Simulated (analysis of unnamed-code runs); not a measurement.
# Charge states of V_Br(1) in SrBr₂

A Br vacancy (V_Br(1)) in SrBr₂ (Pnma), in a supercell of 72 atoms. The total energies were computed with PBEsol in CP2K. The number in brackets tells inequivalent sites apart, in the order of the run's input. Zero on the horizontal axis is the valence edge.

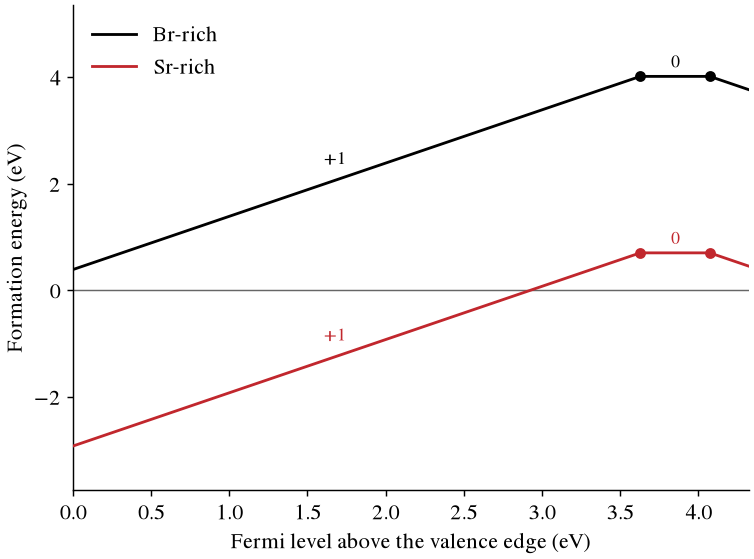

From the valence edge to the conduction edge the lowest charge state goes +1 → 0 → −1. The transition levels are ε(+1/0) = 3.63 eV and ε(0/−1) = 4.07 eV, counted from the valence edge. Going from Br-rich to Sr-rich conditions lowers all formation energies by 3.31 eV and leaves the transition levels where they are. Under Sr-rich conditions the energy falls below zero for some positions of the Fermi level, where the crystal would take up the defect by itself. Compounds other than the host aren't considered in these limits. Charge states from +1 to −1 were run. Charged states carry corrections for the periodic images and the potential's zero, of up to 0.27 eV. PBEsol gives a gap of 4.32 eV, probably less than the measured one, and it can misplace deep levels by an eV or more. Whether SrBr₂ takes this structure at room conditions isn't tested here.

Wall times in the study that this comes from, which may hold more runs than are used here, on shared hosts:

| program | run | level | formula | atoms | charge | k-mesh | cutoff | hardware | runs | wall time |
| --- | --- | --- | --- | --- | --- | --- | --- | --- | --- | --- |
| unnamed code | SCF | PBEsol | SrBr2 | 72 | 0 | 1×1×1 | 420 eV | 1 thread of Arm Neoverse V2 | 2 | 2.1 to 2.7 min each |
| unnamed code | relaxation of atoms | PBEsol | SrBr2 | 72 | 0 | 1×1×1 | 420 eV | 4 threads of Arm Neoverse V2 | 1 | 51 s |
| unnamed code | relaxation of atoms | PBEsol | Sr24Br47 | 71 | -1 | 1×1×1 | 420 eV | 1 thread of Arm Neoverse V2 | 1 | 4.8 min |
| unnamed code | relaxation of atoms | PBEsol | Sr24Br47 | 71 | +1 | 1×1×1 | 420 eV | 1 thread of Arm Neoverse V2 | 1 | 5.2 min |
| unnamed code | relaxation of atoms | PBEsol, spin-polarised | Sr24Br47 | 71 | 0 | 1×1×1 | 420 eV | 1 thread of Arm Neoverse V2 | 1 | 8.3 min |
